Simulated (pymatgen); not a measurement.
# MnO seen with X-rays and with neutrons

MnO, orthorhombic, space group Cmc2₁ (No. 36), with a = 3.468 Å, b = 5.866 Å and c = 5.473 Å (computed by DFT). Both patterns were computed from this one structure by kinematic theory, for Cu Kα radiation (1.5418 Å) and neutrons of 1.5402 Å (nuclear scattering alone). The axis d doesn’t depend on the wavelength, so lines of the same planes stand at the same place.

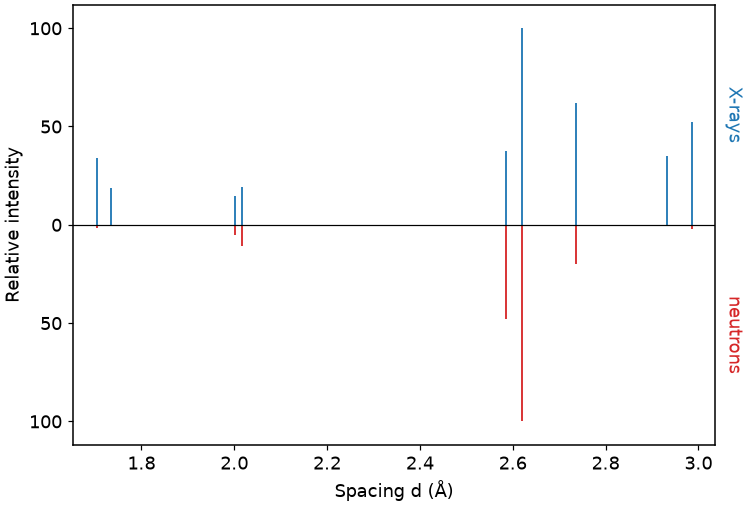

(111), at d = 2.621 Å, is the strongest line with both in the range shown. (110) goes from 52 % with X-rays to 2 % with neutrons. X-rays scatter from electrons, so Mn with 25 of them outweighs O with 8, and the atoms' scattering falls off towards small d. Neutrons scatter from nuclei, without such a fall-off, and with scattering lengths that have nothing to do with the number of electrons: −3.7 fm for Mn and 5.8 fm for O. The negative sign of Mn means a phase opposite to that of the other nuclei. The X-ray pattern was computed with B factors of 0.7 to 0.9 Å², the neutron pattern with B factors of 0.7 to 0.8 Å². Both patterns are scaled to their strongest line in the range shown; lines under about 2 % are missing. Whether MnO takes this structure at room conditions isn't tested here.

Measured cost of the runs behind these results (pymatgen, MnO), all on 1 thread of Arm Neoverse V1, shared host:

| run | wall time |
| --- | --- |
| X-ray powder pattern | 1.5 s |
| neutron powder pattern | 1.6 s |
